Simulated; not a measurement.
LiTiRhO$_{4}$: field-gradient calculation

System: LiTiRhO$_{4}$ (Imma, 14 atoms in the cell).
Method: DFT, r2SCAN, plane-wave PAW, default files, scalar-relativistic, frozen cores, no spin polarisation.

The structure derives from a Materials Project entry. It belongs to a series of runs on one base structure; here: functional r2SCAN. Figures and captions count atoms from 1; the log counts them from 0 in places.

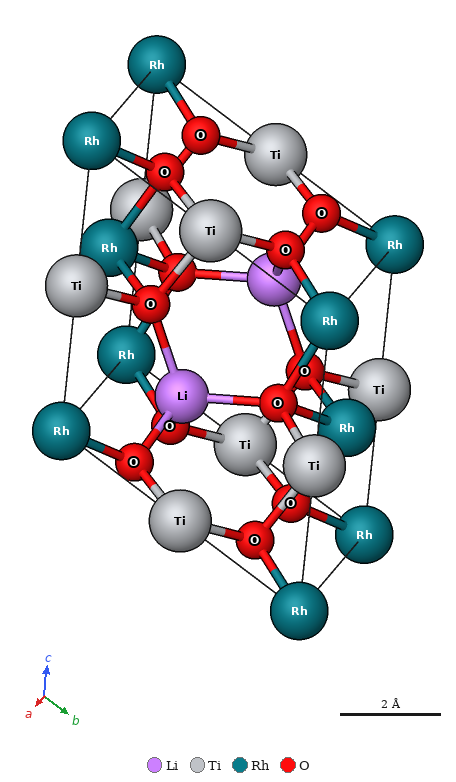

Figure 1. The structure (ball-and-stick view of the cell of the calculation, seen slightly off an axis).

**Input file**
```yaml
crystal:
  lattice:
    - [-2.980194, 3.084021, 4.168654]
    - [2.980194, -3.084021, 4.168654]
    - [2.980194, 3.084021, -4.168654]
  atoms:
    - { symbol: Li, position: [0.621122, 0.371122, 0.25] }
    - { symbol: Li, position: [0.378878, 0.628878, 0.75] }
    - { symbol: Ti, position: [0.0, 0.0, 0.5] }
    - { symbol: Ti, position: [0.0, 0.5, 0.0] }
    - { symbol: Rh, position: [0.0, 0.0, 0.0] }
    - { symbol: Rh, position: [0.5, 0.0, 0.5] }
    - { symbol: O, position: [0.782024, 0.2486525, 0.5333715] }
    - { symbol: O, position: [0.215281, 0.2486525, 0.9666285] }
    - { symbol: O, position: [0.763011, 0.245028, 0.982017] }
    - { symbol: O, position: [0.763011, 0.780994, 0.517983] }
    - { symbol: O, position: [0.217976, 0.7513475, 0.4666285] }
    - { symbol: O, position: [0.784719, 0.7513475, 0.0333715] }
    - { symbol: O, position: [0.236989, 0.754972, 0.017983] }
    - { symbol: O, position: [0.236989, 0.219006, 0.482017] }
kpoints:
  mp_grid: { grid: [5, 5, 5] }
scf:
  occupations: { method: fermi_dirac, width: 0.02 }
hamiltonian:
  xc: r2scan
  pseudopotentials: { kind: paw, frozen_core: stored }
output:
  forces: true
  stress: true
  populations: true
  efg: { quadrupole_moments_barn: { Li: -0.0401, Ti: 0.247, O: -0.02558 } }
```

Hardware: 1 thread of AMD EPYC (Zen 5), 64 GiB of memory available, shared host.

Run as:
```bash
dft run input.yaml --threads 1 --pin off --max-ram 3072MiB --backend cpu --events-out ev --progress --plain --runs-dir out
```

**Log**
```
Rh: output.efg is read without spin–orbit coupling, which moves field gradients at and beside such atoms by some per cent and up to a factor of two; PAW files take it under magnetization.noncollinear and magnetization.spin_orbit
Engine: dft, x86_64-unknown-linux-gnu
Pseudopotentials: kind: paw
Pseudopotential: Li, paw, valence charge 3, recommended cutoff 500 eV (meta_gga), Li.paw
Pseudopotential: Ti, paw, valence charge 12, recommended cutoff 500 eV (meta_gga), Ti.paw
Pseudopotential: Rh, paw, valence charge 17, recommended cutoff 500 eV (meta_gga), Rh.paw
Pseudopotential: O, paw, valence charge 6, recommended cutoff 500 eV (meta_gga), O.paw
Functional definition: r2SCAN
  parameter k0 = 0.174
  parameter k1 = 0.065
  parameter a1 = 4.9479
  exchange = r2scan_x(k0 = k0, k1 = k1, a1 = a1)
  correlation = r2scan_c
Crystal: 14 atoms, lattice volume = 153.256 Å³
Basis set: ecut = 500 eV, 3875 PW (Γ), exchange–correlation on 180×180×180 points (64 copies of the dense FFT grid, shifted against one another)
Bands: 70, of which v1, the nominal top of the filled ones, is band 56 counted from 1 (55 counted from 0)
Symmetry: 8 space group operations
Space group: Imma (ITA 74), of the structure as read, at distance tolerance 5.4e-5 Å
k-points: 27 of 125
Non-local potential: Li, projectors of the file, l = 0: 3, l = 1: 2, l = 2: 1
Non-local potential: Ti, projectors of the file, l = 0: 3, l = 1: 2, l = 2: 3, l = 3: 1
Non-local potential: Rh, projectors of the file, l = 0: 3, l = 1: 2, l = 2: 2, l = 3: 1
Non-local potential: O, projectors of the file, l = 0: 2, l = 1: 2, l = 2: 1
PAW form: soft (Blöchl's): semilocal exchange-correlation on the pseudo side does not see the compensation charge
PAW frozen core: Ti, as the file was generated: the input asks for it (`frozen_core: stored`)
PAW frozen core: Rh, as the file was generated: the input asks for it (`frozen_core: stored`)
PAW frozen core: O, as the file was generated: the input asks for it (`frozen_core: stored`)
PAW one-centre angular grid: Li, 302 points (default); XC on 327 of its mesh's 2665 points in the sphere
PAW one-centre angular grid: Ti, 590 points (default); XC on 160 Gauss nodes
PAW one-centre angular grid: Rh, 590 points (default); XC on 160 Gauss nodes
PAW one-centre angular grid: O, 302 points (default); XC on 160 Gauss nodes
Initial density: superposition of atomic densities (neutral atoms: chi_scale 0, normalization atom), corrected by the library's trained network
Initial wavefunctions: pseudopotential atomic-orbital guess
Functional: x = r2scan, c = r2scan; τ floored in thin density (d = 2e-4 eV/Å³)
SCF iter   1: F=—  HF=-22808.919716 eV  |F-HF|=—  |Δ(HF+E_count)|=         —  Δρ=2.44e-2  dr2=1.04e0  dr2_τ=8.34e-1  ethr=1.77e-3  ⟨swp⟩=6.0  Hψ=6600  notcnv=0  defer=3
preconditioner: auto → Resta (q_TF=auto, 2.589 Å⁻¹)  ε∞=7.4  [insulator: Δε(μ)=1.772 eV  Ē_g=10.361 eV  σ=0.020 eV  W_gap=1.00  n_scr=54 (ndim 8)  ℏωp=26.1 eV  f_vac=0.093  D(μ)=0.00/eV (n_scr^D=0)  ε∞_Penn≈7.4]
SCF iter   2: F=—  HF=-22809.055805 eV  |F-HF|=—  |Δ(HF+E_count)|=   1.36e-1  Δρ=1.03e-2  dr2=5.86e-2  dr2_τ=3.44e-2  ethr=9.26e-4  ⟨swp⟩=3.0  Hψ=3829  notcnv=0  defer=188
SCF iter   3: F=—  HF=-22809.057300 eV  |F-HF|=—  |Δ(HF+E_count)|=   1.49e-3  Δρ=5.38e-3  dr2=1.77e-2  dr2_τ=1.53e-3  ethr=5.23e-5  ⟨swp⟩=2.7  Hψ=2946  notcnv=0  defer=188
SCF iter   4: F=—  HF=-22809.059284 eV  |F-HF|=—  |Δ(HF+E_count)|=   1.98e-3  Δρ=2.05e-3  dr2=4.35e-3  dr2_τ=8.75e-4  ethr=1.58e-5  ⟨swp⟩=2.1  Hψ=2633  notcnv=0  defer=188
SCF iter   5: F=—  HF=-22809.058839 eV  |F-HF|=—  |Δ(HF+E_count)|=   4.44e-4  Δρ=4.43e-4  dr2=4.03e-4  dr2_τ=2.89e-5  ethr=3.88e-6  ⟨swp⟩=2.0  Hψ=2681  notcnv=0  defer=188
SCF iter   6: F=—  HF=-22809.058833 eV  |F-HF|=—  |Δ(HF+E_count)|=   6.43e-6  Δρ=2.19e-4  dr2=8.84e-5  dr2_τ=8.10e-6  ethr=3.60e-7  ⟨swp⟩=2.0  Hψ=2391  notcnv=0  defer=188
SCF iter   7: F=—  HF=-22809.058797 eV  |F-HF|=—  |Δ(HF+E_count)|=   3.59e-5  Δρ=1.06e-4  dr2=2.73e-5  dr2_τ=1.87e-6  ethr=7.89e-8  ⟨swp⟩=2.0  Hψ=2656  notcnv=0  defer=188
SCF iter   8: F=—  HF=-22809.058794 eV  |F-HF|=—  |Δ(HF+E_count)|=   2.65e-6  Δρ=3.82e-5  dr2=3.13e-6  dr2_τ=1.87e-7  ethr=2.44e-8  ⟨swp⟩=2.0  Hψ=2529  notcnv=0  defer=188
SCF iter   9: F=—  HF=-22809.058795 eV  |F-HF|=—  |Δ(HF+E_count)|=   2.17e-7  Δρ=1.31e-5  dr2=4.21e-7  dr2_τ=1.39e-8  ethr=2.79e-9  ⟨swp⟩=2.4  Hψ=2530  notcnv=0  defer=188
SCF iter  10: F=-22809.058795 eV  HF=-22809.058795 eV  |F-HF|=3.13e-10  |Δ(HF+E_count)|=   2.19e-9  Δρ=2.69e-6  dr2=1.30e-8  dr2_τ=1.00e-9  ethr=8.93e-11  ⟨swp⟩=9.0  Hψ=7647  notcnv=0
SCF 1 converged in 10 iterations: F = -22809.058795 eV  dr2 = 1.30e-8
  greatest PAW one-centre occupation: 1.000 electrons in one spin orbital (limit 2), on the Rh atom at site 5 (counted from 0), in its partial waves of l = 1
```

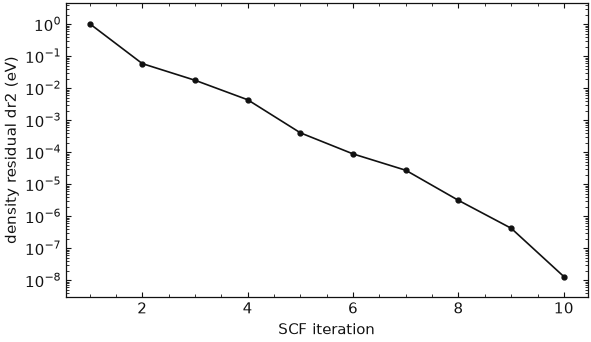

Figure 2. Convergence of the self-consistent field: density residual dr2 against the SCF iteration. The residual falls at every step.

```
SCF converged after 10 iterations
Free energy (F): -22809.058795 eV
Harris-Foulkes:  -22809.058795 eV  (|F-HF|=3.13e-10)
Internal energy: -22809.058795 eV  (E = F + TS)
E sigma→0 (E₀):  -22809.058795 eV
Fermi energy:    9.779014 eV
--- Per-component energies (eV) ---
  E_band       = -1259.881974
  E_kinetic    = 3135.607328
  E_local      = -10884.739325  (includes V_loc(G=0)·N_el)
  E_nonlocal   = 1027.980307
  E_hartree    = 4169.065294
  E_xc         = -1227.471346
  E_vxc        = -1767.481563  (∫ρ·V_xc dr)
  E_paw        = -10638.814283  (= ΣΔE_a)
  E_vpaw       = -1225.525281  (= ΣTr[D̂ρ^β])
  E_aug_tail   = 0.008627  (compensation charges beyond the density's cutoff)
  E_vtau       = 116.135800  (kinetic-family band-sum trace: ∫τ·v_τ [+ j·A + Jᵃ·Aᵃ] dr)
  E_ewald      = -8390.695396
  E_smearing   = -0.000000  (= −TS)
  E_closure    = -0.000000  (closes the sum)
  Σ components = -22809.058795   (vs F -22809.058795, Δ=0.00e0)
--- Forces (eV/Å), atoms counted from 1 ---
  atom   1  Li     0.00000000     0.00000000     0.00191089
  atom   2  Li     0.00000000     0.00000000    -0.00191089
  atom   3  Ti     0.00000000     0.00000000     0.00000000
  atom   4  Ti     0.00000000     0.00000000     0.00000000
  atom   5  Rh     0.00000000     0.00000000     0.00000000
  atom   6  Rh     0.00000000     0.00000000     0.00000000
  atom   7  O      0.00000000     0.38395725    -0.19923103
  atom   8  O      0.00000000    -0.38395725    -0.19923103
  atom   9  O     -0.40735212    -0.00000000     0.20027002
  atom  10  O      0.40735212     0.00000000     0.20027002
  atom  11  O      0.00000000    -0.38395725     0.19923103
  atom  12  O      0.00000000     0.38395725     0.19923103
  atom  13  O      0.40735212     0.00000000    -0.20027002
  atom  14  O     -0.40735212    -0.00000000    -0.20027002
  max |Σ_I F_I| component: 1.10e-16 eV/Å
--- Stress (GPa, compression-positive) ---
       -6.245277       0.000000       0.000000
        0.000000      -7.137753       0.000000
        0.000000       0.000000      -6.003793
  P = ⅓ Tr σ = -6.4623 GPa (-64.623 kbar)
--- PAW observables at the nuclei: V_zz in 10²¹ V/m², potentials from the cell's mean, atoms counted from 1 ---
  atom   1  Li V_zz =    +0.038493   η = 0.4176   by run symmetry: allowed   C_q = -0.0373 MHz
            electrostatic potential = -173.207915 V   contact ρ = none
  atom   2  Li V_zz =    +0.038493   η = 0.4176   by run symmetry: allowed   C_q = -0.0373 MHz
            electrostatic potential = -173.207915 V   contact ρ = none
  atom   3  Ti V_zz =    +1.931997   η = 0.8170   by run symmetry: allowed   C_q = +11.5387 MHz
            electrostatic potential = -2525.377056 V   contact ρ = none
  atom   4  Ti V_zz =    +1.931997   η = 0.8170   by run symmetry: allowed   C_q = +11.5387 MHz
            electrostatic potential = -2525.377056 V   contact ρ = none
  atom   5  Rh V_zz =    -2.973590   η = 0.6412   by run symmetry: allowed
            electrostatic potential = -7014.710306 V   contact ρ = none
  atom   6  Rh V_zz =    -2.973590   η = 0.6412   by run symmetry: allowed
            electrostatic potential = -7014.710306 V   contact ρ = none
  atom   7  O  V_zz =    +6.121816   η = 0.0175   by run symmetry: allowed   C_q = -3.7865 MHz
            electrostatic potential = -623.710149 V   contact ρ = none
  atom   8  O  V_zz =    +6.121816   η = 0.0175   by run symmetry: allowed   C_q = -3.7865 MHz
            electrostatic potential = -623.710149 V   contact ρ = none
  atom   9  O  V_zz =    -7.742942   η = 0.4119   by run symmetry: allowed   C_q = +4.7892 MHz
            electrostatic potential = -623.719647 V   contact ρ = none
  atom  10  O  V_zz =    -7.742942   η = 0.4119   by run symmetry: allowed   C_q = +4.7892 MHz
            electrostatic potential = -623.719647 V   contact ρ = none
  atom  11  O  V_zz =    +6.121816   η = 0.0175   by run symmetry: allowed   C_q = -3.7865 MHz
            electrostatic potential = -623.710149 V   contact ρ = none
  atom  12  O  V_zz =    +6.121816   η = 0.0175   by run symmetry: allowed   C_q = -3.7865 MHz
            electrostatic potential = -623.710149 V   contact ρ = none
  atom  13  O  V_zz =    -7.742942   η = 0.4119   by run symmetry: allowed   C_q = +4.7892 MHz
            electrostatic potential = -623.719647 V   contact ρ = none
  atom  14  O  V_zz =    -7.742942   η = 0.4119   by run symmetry: allowed   C_q = +4.7892 MHz
            electrostatic potential = -623.719647 V   contact ρ = none
--- Band table (eV; the first three rows and the last of 27) ---
  k-point 0: bands = ["-71.7425", "-71.7357", "-51.2403", "-51.2049", "-39.0241", "-38.9544", "-38.7749", "-38.7561", "-38.7308", "-38.6788", "-36.1260", "-36.1248", "-26.6822", "-26.4308", "-26.4259", "-26.4086", "-26.3309", "-26.2377", "-11.1396", "-10.3757", "-10.2859", "-10.2277", "-9.8159", "-9.7808", "-9.7300", "-9.6431", "1.8694", "2.4739", "2.6203", "2.6813", "3.2653", "3.4147", "4.0173", "4.1807", "4.2130", "4.2234", "4.2892", "4.2943", "4.8836", "4.8923", "4.9372", "5.6993", "5.8316", "5.9013", "6.0194", "6.2011", "6.2728", "6.7374", "6.8895", "6.9495", "7.3257", "7.3986", "7.9475", "8.3997", "8.4953", "8.6120", "10.5832", "10.6136", "10.7337", "11.0876", "11.4403", "11.5030", "12.0700", "12.1110", "12.1547", "12.4541", "13.8535", "14.0450", "14.1271", "14.2610"]
  k-point 1: bands = ["-71.7418", "-71.7364", "-51.2369", "-51.2083", "-39.0165", "-38.9601", "-38.7731", "-38.7578", "-38.7266", "-38.6846", "-36.1259", "-36.1249", "-26.6485", "-26.4362", "-26.4216", "-26.4036", "-26.3408", "-26.2703", "-11.0209", "-10.3372", "-10.2388", "-10.2101", "-9.8960", "-9.8376", "-9.7849", "-9.7009", "2.1022", "2.7136", "2.8759", "2.9261", "3.2723", "3.4802", "3.6954", "4.0124", "4.0949", "4.0999", "4.2575", "4.3177", "4.8699", "4.8979", "5.3455", "5.4709", "5.6192", "5.6642", "5.6802", "6.1635", "6.1638", "6.3977", "6.6715", "6.6736", "7.7002", "7.8721", "8.1159", "8.4719", "8.5345", "8.6520", "10.6233", "10.7535", "10.7713", "11.1142", "11.4195", "11.4607", "11.9080", "11.9338", "12.0618", "12.2787", "13.6713", "13.7720", "14.0997", "14.1704"]
  k-point 2: bands = ["-71.7402", "-71.7381", "-51.2281", "-51.2172", "-38.9976", "-38.9760", "-38.7683", "-38.7625", "-38.7150", "-38.6989", "-36.1256", "-36.1252", "-26.5633", "-26.4772", "-26.3973", "-26.3854", "-26.3665", "-26.3396", "-10.7190", "-10.3983", "-10.1328", "-10.1167", "-9.9980", "-9.9779", "-9.8961", "-9.8313", "2.5959", "2.8935", "3.2352", "3.3590", "3.4287", "3.6328", "3.7001", "3.8050", "3.9595", "4.1340", "4.2835", "4.5395", "4.6655", "4.8626", "4.9044", "5.0261", "5.0523", "5.0796", "5.7771", "5.9521", "5.9617", "6.0538", "6.5758", "6.5794", "8.0652", "8.2216", "8.4575", "8.6268", "8.6312", "8.7097", "10.6886", "10.7230", "11.0829", "11.2306", "11.3132", "11.3988", "11.5697", "11.5964", "11.9395", "12.0333", "13.2424", "13.2570", "14.0650", "14.0801"]
  k-point 26: bands = ["-71.7425", "-71.7357", "-51.2371", "-51.2083", "-39.0227", "-38.9541", "-38.7745", "-38.7560", "-38.7308", "-38.6787", "-36.1255", "-36.1253", "-26.6529", "-26.4376", "-26.4240", "-26.4060", "-26.3410", "-26.2701", "-10.6025", "-10.4234", "-10.1409", "-10.0585", "-10.0573", "-10.0284", "-9.9139", "-9.8565", "2.7294", "3.1581", "3.1930", "3.2504", "3.4078", "3.6327", "3.8138", "3.9591", "4.0478", "4.1713", "4.1961", "4.3647", "4.4836", "4.6727", "4.9279", "5.0167", "5.0699", "5.4967", "5.7272", "5.7578", "6.0048", "6.0269", "6.2616", "6.5065", "7.8843", "8.1439", "8.2596", "8.5762", "8.9133", "9.0647", "10.6618", "10.9774", "11.0235", "11.2002", "11.2949", "11.3850", "11.4734", "11.5309", "11.7832", "12.1348", "13.1495", "13.5901", "13.7529", "13.8481"]
--- Löwdin populations: 14 sites ---
  site symbol       q [e]
     0     Li      2.2592
     1     Li      2.2592
     2     Ti     10.5761
     3     Ti     10.5761
     4     Rh     15.9114
     5     Rh     15.9114
     6      O      6.7562
     7      O      6.7562
     8      O      6.7550
     9      O      6.7550
    10      O      6.7562
    11      O      6.7562
    12      O      6.7550
    13      O      6.7550
  spilling = 0.004124 (of n_electrons = 112.000000)
```

**File populations.tsv**
```
# site	symbol	l	j	q
# orbitals = lowdin
# n_electrons = 112.000000
# spilling = 0.004124
0	Li	0_1S	-	1.977710
0	Li	0_2S	-	0.281455
1	Li	0_1S	-	1.977710
1	Li	0_2S	-	0.281455
2	Ti	0_3S	-	1.915856
2	Ti	0_4S	-	0.436761
2	Ti	1_3P	-	5.990847
2	Ti	2_3D	-	2.232680
3	Ti	0_3S	-	1.915856
3	Ti	0_4S	-	0.436761
3	Ti	1_3P	-	5.990847
3	Ti	2_3D	-	2.232680
4	Rh	0_4S	-	1.990053
4	Rh	0_5S	-	0.397718
4	Rh	1_4P	-	5.993302
4	Rh	2_4D	-	7.530299
5	Rh	0_4S	-	1.990053
5	Rh	0_5S	-	0.397718
5	Rh	1_4P	-	5.993302
5	Rh	2_4D	-	7.530299
6	O	0_2S	-	1.786709
6	O	1_2P	-	4.969456
7	O	0_2S	-	1.786709
7	O	1_2P	-	4.969456
8	O	0_2S	-	1.798199
8	O	1_2P	-	4.956813
9	O	0_2S	-	1.798199
9	O	1_2P	-	4.956813
10	O	0_2S	-	1.786709
10	O	1_2P	-	4.969456
11	O	0_2S	-	1.786709
11	O	1_2P	-	4.969456
12	O	0_2S	-	1.798199
12	O	1_2P	-	4.956813
13	O	0_2S	-	1.798199
13	O	1_2P	-	4.956813
```

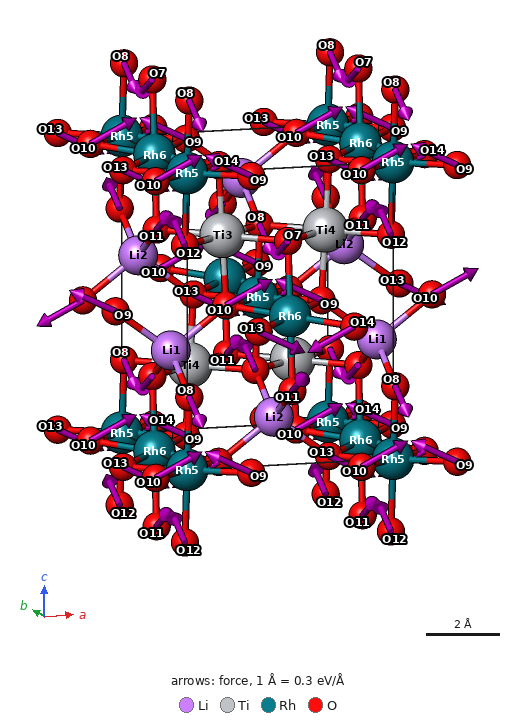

Figure 3. Forces on the atoms as pink arrows (ball-and-stick view of the cell 2 times as large as that of the calculation, set on its symmetry axes, seen slightly off an axis; bonded neighbours outside the cell are drawn too; atoms are numbered from 1 in the order of the input); the smallest are left out. The largest act on O9, O10, O13, O14 (0.45 eV/Å); O7, O8, O11, O12 (0.43 eV/Å). The geometry is not a stationary point of this energy.

**Key numbers**

| quantity | value |
| --- | --- |
| outcome | converged |
| space group (tolerance 0.01 Å) | Imma (74) |
| electrons treated | 112 |
| free energy | −22809.0588 eV |
| Fermi energy | 9.779 eV |
| gap on the k-point mesh | 1.43 eV |
| pressure | −6.46 GPa |
| field gradient V_zz (10²¹ V/m²) | Li 0.0385, Li 0.0385, Ti 1.93, Ti 1.93, Rh −2.97, Rh −2.97, O 6.12, O 6.12 (the first 8 of 14 sites) |
| largest force (length of the vector), held atoms and coordinates included | 0.454 eV/Å |
| wall time | 14 s |
| peak memory | 1 GiB |

**Notes**

Warnings of the run: the field gradients leave out spin–orbit coupling. The cell is under a tension of 6.5 GPa at this level, so it is not at its equilibrium volume.
